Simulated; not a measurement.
# Density of states of La₂O₃

La₂O₃ (space group P3̄m1, No. 164), with a = 3.931 Å and c = 6.112 Å. A PBE calculation by the program (a plane-wave cutoff of 420 eV and 6 × 6 × 4 k-points); the density of states was taken on 12 × 12 × 8 k-points. Zero is the top of the valence band.

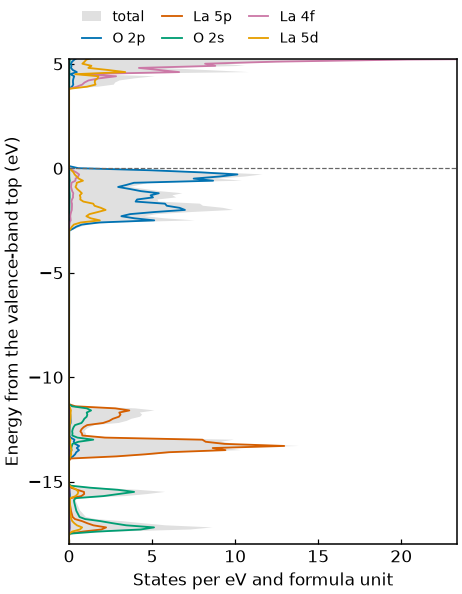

**Where in the plot is the highest peak of filled states, and what makes it?** Near −13.3 eV; nearly all La 5p (92 %).

**How wide is the gap?** About 3.8 eV.

**Which shell makes up most of the top of the valence band?** Mostly O 2p (85 %), counted over the uppermost 1 eV.

**Which shell gives the states between −17.4 and −15.2 eV, and how many electrons per formula unit do they hold?** Mainly O 2s (63 %) with La 5p (21 %); 6 electrons.

PBE as a rule gives too small a gap. Empty 4f states come out too low at this level.

Run time: 11 s on 4 threads of Arm Neoverse N1, shared host (SCF, bands and DOS, PBE, La2O3, 5 atoms, k-mesh 6×6×4, cutoff 420 eV, dense mesh 12×12×8).
